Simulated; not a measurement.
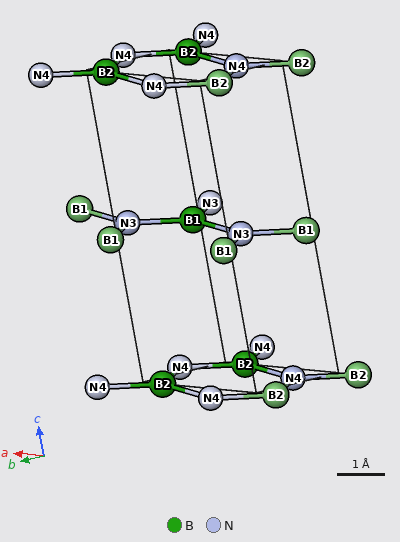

*The structure (ball-and-stick view of the cell of the calculation, seen at an oblique angle; neighbours outside the cell are drawn fainter; atoms are numbered from 1 in the order of the input).*

Near neighbours in the crystal (not all of them lie inside the picture): B has 3 N at 1.44 to 1.45 Å; N has 3 B at 1.44 to 1.45 Å.

## Single-point calculation of BN

BN (Cc, 4 atoms in the cell), computed with DFT PBEsol, scalar-relativistic, plane waves, PAW, PAW set soft_1, no spin polarisation.

The structure derives from a Materials Project entry. Figures and captions count atoms from 1; the log counts them from 0 in places.

### Input
```yaml
crystal:
  lattice:
    - [1.2518292464, -2.1682318572, 0.0]
    - [2.5036584929, 0.0, 0.0]
    - [1.2518292464, -0.7227439524, 6.9928550799]
  atoms:
    - { symbol: B, position: [0.6735414847, 0.5001951467, 0.4994145267] }
    - { symbol: B, position: [-0.1731600782, 0.0001862598, 0.9994412537] }
    - { symbol: "N", position: [1.0066534288, 0.8335971938, 0.4992083769] }
    - { symbol: "N", position: [0.1605321646, 0.3335883997, 0.9992348427] }
basis:
  ecutwfc: 520.0
kpoints:
  mp_grid: { grid: [12, 12, 10] }
hamiltonian:
  xc: pbesol
  pseudopotentials: { kind: paw, paw: { folder: soft_1 } }
scf:
  occupations: { method: gaussian, width: 0.05 }
output:
  forces: true
  stress: true
  eigenvalues: true
  write_density: true
  write_potential: true
  elf: true
  volumetric_format: npy
```

Launched with:
```bash
dft run input.yaml --threads 1 --pin off --max-ram 2048MiB --backend cpu --events-out ev --progress --plain --runs-dir out
```

### Log
```
Warning: [file] the record states the generating functional pbe (its physics header spells it `PBE`), which answers neither for hamiltonian.xc's functional nor for the pbesol family's — results may be inconsistent (PPs are generated against a specific XC)
Warning: [file] the record states the generating functional pbe (its physics header spells it `PBE`), which answers neither for hamiltonian.xc's functional nor for the pbesol family's — results may be inconsistent (PPs are generated against a specific XC)
Engine: dft, aarch64-unknown-linux-gnu
Pseudopotentials: kind: paw
Pseudopotential: B, paw, valence charge 3, recommended cutoff 420 eV (normal), [file]
Pseudopotential: N, paw, valence charge 5, recommended cutoff 420 eV (normal), [file]
Functional definition: PBEsol
  exchange = pbesol_x
  correlation = pbesol_c
Crystal: 4 atoms, lattice volume = 37.961 Å³
Basis set: ecut = 520 eV, 1029 PW (Γ), exchange–correlation on 40×40×108 points (8 copies of the dense FFT grid, shifted against one another)
Bands: 12, of which v1, the nominal top of the filled ones, is band 8 counted from 1 (7 counted from 0)
Symmetry: 1 space group operations
Space group: P1 (ITA 1), of the structure as read, at distance tolerance 3.4e-5 Å
k-points: 724 of 1440 (time reversal used)
Non-local potential: B, projectors of the file, l = 0: 2, l = 1: 2, l = 2: 1
Non-local potential: N, projectors of the file, l = 0: 2, l = 1: 2, l = 2: 1
PAW form: soft (Blöchl's): semilocal exchange-correlation on the pseudo side does not see the compensation charge
PAW frozen core: B, regenerated for the run's functional, and the local potential with it (the file was generated under x = pbe(κ = 0.804, μ = 0.2195149727645171), c = pbe(β = 0.06672455060314922))
PAW frozen core: N, regenerated for the run's functional, and the local potential with it (the file was generated under x = pbe(κ = 0.804, μ = 0.2195149727645171), c = pbe(β = 0.06672455060314922))
PAW one-centre angular grid: B, 110 points (default); XC on 64 Gauss nodes
PAW one-centre angular grid: N, 110 points (default); XC on 64 Gauss nodes
Initial density: superposition of atomic densities (chi_scale 0.1, normalization cell, long waves kept (reshape's long-wave potential 0.01 eV rms))
Initial wavefunctions: pseudopotential atomic-orbital guess
Functional: x = pbesol(κ = 0.804, μ = 0.12345679012345678), c = pbesol(β = 0.046)
SCF iter   1: F=—  HF=-1070.151835 eV  |F-HF|=—  |Δ(HF+E_count)|=         —  Δρ=1.38e-1  dr2=7.20e0  ethr=3.10e-3  ⟨swp⟩=6.0  Hψ=53156  notcnv=0
preconditioner: auto → none  [insulator: Δε(μ)=5.325 eV  Ē_g=16.919 eV  σ=0.050 eV  W_gap=1.00  n_scr=4 (ndim 8)  ℏωp=24.1 eV  f_vac=0.000  D(μ)=0.00/eV (n_scr^D=0)  ε∞_Penn≈3.0]
SCF iter   2: F=—  HF=-1067.830490 eV  |F-HF|=—  |Δ(HF+E_count)|=    2.32e0  Δρ=6.70e-2  dr2=9.19e-1  ethr=3.10e-3  ⟨swp⟩=3.2  Hψ=26345  notcnv=0
SCF iter   3: F=—  HF=-1067.582662 eV  |F-HF|=—  |Δ(HF+E_count)|=   2.48e-1  Δρ=2.19e-2  dr2=1.04e-1  ethr=3.10e-3  ⟨swp⟩=2.4  Hψ=19974  notcnv=0
SCF iter   4: F=—  HF=-1067.564914 eV  |F-HF|=—  |Δ(HF+E_count)|=   1.77e-2  Δρ=7.92e-3  dr2=1.33e-2  ethr=6.48e-4  ⟨swp⟩=2.0  Hψ=14115  notcnv=0
SCF iter   5: F=—  HF=-1067.563480 eV  |F-HF|=—  |Δ(HF+E_count)|=   1.43e-3  Δρ=1.11e-3  dr2=2.25e-4  ethr=8.31e-5  ⟨swp⟩=2.8  Hψ=15183  notcnv=0
SCF iter   6: F=—  HF=-1067.563514 eV  |F-HF|=—  |Δ(HF+E_count)|=   3.44e-5  Δρ=1.53e-4  dr2=5.72e-6  ethr=1.41e-6  ⟨swp⟩=2.0  Hψ=13668  notcnv=0
SCF iter   7: F=—  HF=-1067.563516 eV  |F-HF|=—  |Δ(HF+E_count)|=   1.69e-6  Δρ=4.89e-5  dr2=7.86e-7  ethr=3.58e-8  ⟨swp⟩=2.0  Hψ=14292  notcnv=0
SCF iter   8: F=-1067.563516 eV  HF=-1067.563516 eV  |F-HF|=2.09e-9  |Δ(HF+E_count)|=   2.10e-7  Δρ=7.55e-6  dr2=1.06e-8  ethr=6.25e-10  ⟨swp⟩=7.4  Hψ=66757  notcnv=0
SCF 1 converged in 8 iterations: F = -1067.563516 eV  dr2 = 1.06e-8
  greatest PAW one-centre occupation: 0.797 electrons in one spin orbital (limit 2), on the N atom at site 3 (counted from 0), in its partial waves of l = 0
```

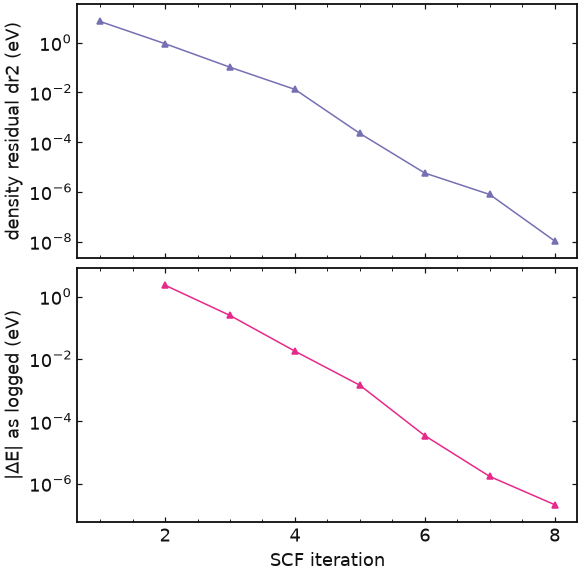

*Convergence of the self-consistent field: density residual dr2 and size of the energy change against the SCF iteration.*

The residual falls at every step.

```
SCF converged after 8 iterations
Free energy (F): -1067.563516 eV
Harris-Foulkes:  -1067.563516 eV  (|F-HF|=2.09e-9)
Internal energy: -1067.563516 eV  (E = F + TS)
E sigma→0 (E₀):  -1067.563516 eV
Fermi energy:    6.248886 eV
--- Per-component energies (eV) ---
  E_band       = -47.742780
  E_kinetic    = 361.449038
  E_local      = -711.602929  (includes V_loc(G=0)·N_el)
  E_nonlocal   = 86.744616
  E_hartree    = 244.427910
  E_xc         = -181.932260
  E_vxc        = -225.385270  (∫ρ·V_xc dr)
  E_paw        = -398.296215  (= ΣΔE_a)
  E_vpaw       = -47.804789  (= ΣTr[D̂ρ^β])
  E_aug_tail   = -0.000061  (compensation charges beyond the density's cutoff)
  E_ewald      = -468.439234
  E_core_change = 0.085619  (= ΣΔE_core)
  E_smearing   = -0.000000  (= −TS)
  E_closure    = -0.000000  (closes the sum)
  Σ components = -1067.563516   (vs F -1067.563516, Δ=0.00e0)
--- Forces (eV/Å), atoms counted from 1 ---
  atom   1  B     -0.01680888     0.02080685    -0.01938443
  atom   2  B      0.00961084    -0.02497163    -0.01944650
  atom   3  N      0.00735063    -0.00446640     0.01944770
  atom   4  N     -0.00015164     0.00863030     0.01937705
  max |Σ_I F_I| component: 6.18e-6 eV/Å
--- Stress (GPa, compression-positive) ---
       -0.140426       0.082499      -0.449284
        0.082499      -0.235890      -0.259223
       -0.449284      -0.259223       0.671062
  P = ⅓ Tr σ = 0.0982 GPa (0.982 kbar)
--- Band table (eV; the first three rows and the last of 724) ---
  k-point 0: bands = ["-13.5848", "-13.3830", "-1.9455", "-0.2698", "2.8204", "2.8266", "2.8375", "2.8437", "8.8990", "13.6433", "15.6868", "15.7094"]
  k-point 1: bands = ["-13.5801", "-13.3881", "-1.9115", "-0.3213", "2.8204", "2.8263", "2.8378", "2.8437", "9.0006", "13.4712", "15.6856", "15.7112"]
  k-point 2: bands = ["-13.5664", "-13.4031", "-1.8114", "-0.4662", "2.8205", "2.8256", "2.8386", "2.8436", "9.2949", "13.0202", "15.6837", "15.7056"]
  k-point 723: bands = ["-10.4090", "-10.3274", "-4.8362", "-4.6892", "0.0107", "0.0184", "2.8470", "3.5816", "8.1412", "9.6897", "13.5543", "14.1433"]
```

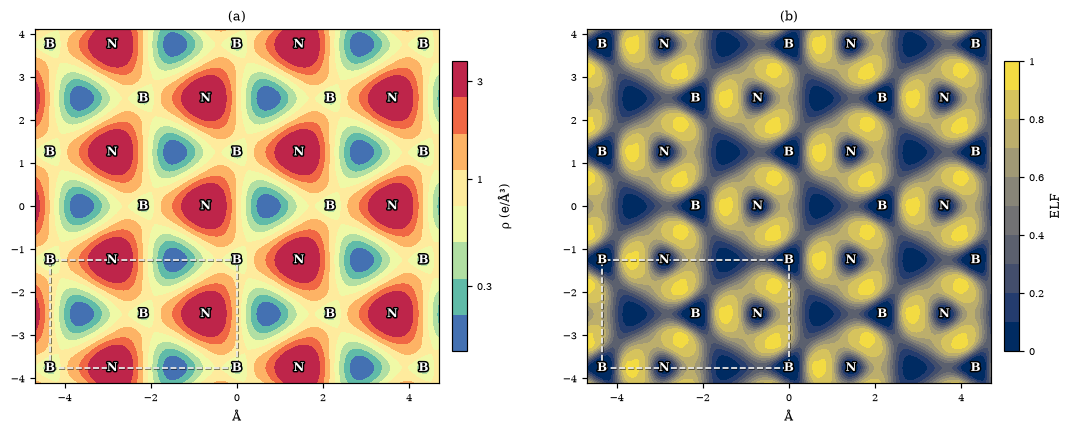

*(a) valence pseudo-density; (b) ELF on the (001) plane of the conventional cell.*

The section cuts through B and N sites. B–N (1.44 Å): ρ at the midpoint is about 1.8 e/Å³; the ELF peaks at about 0.95 between the atoms, which marks a polar covalent bond. Away from the nuclei the density in this plane falls to 0.14 e/Å³ at its lowest. The fields are those of the smooth PAW valence density.

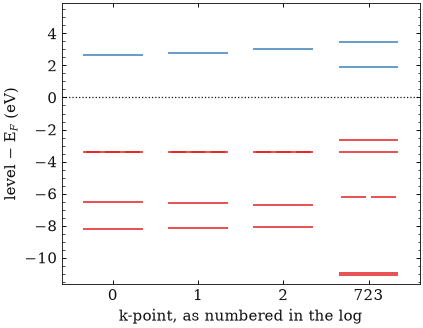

*Kohn–Sham levels near the Fermi level (dotted) at the few k-points that the log prints; levels within 0.02 eV of each other stand side by side.*

Among these points the highest filled and lowest empty levels are 4.56 eV apart; the gap on the full mesh, 3.78 eV, has an edge at a point that isn't printed.

### Key numbers

| quantity | value |
| --- | --- |
| outcome | converged |
| space group (tolerance 0.01 Å) | Cc (9) |
| electrons treated | 16 |
| free energy | −1067.5635 eV |
| Fermi energy | 6.249 eV |
| gap on the k-point mesh | 3.78 eV |
| pressure | 0.10 GPa |
| largest force (length of the vector) | 0.033 eV/Å |
| hardware | 1 thread of Arm Neoverse N1, 98 GiB of memory available, shared host |
| wall time | 2.1 min |
| peak memory | 0.74 GiB |

### Notes

The program warns: the PAW datasets were made with another functional.
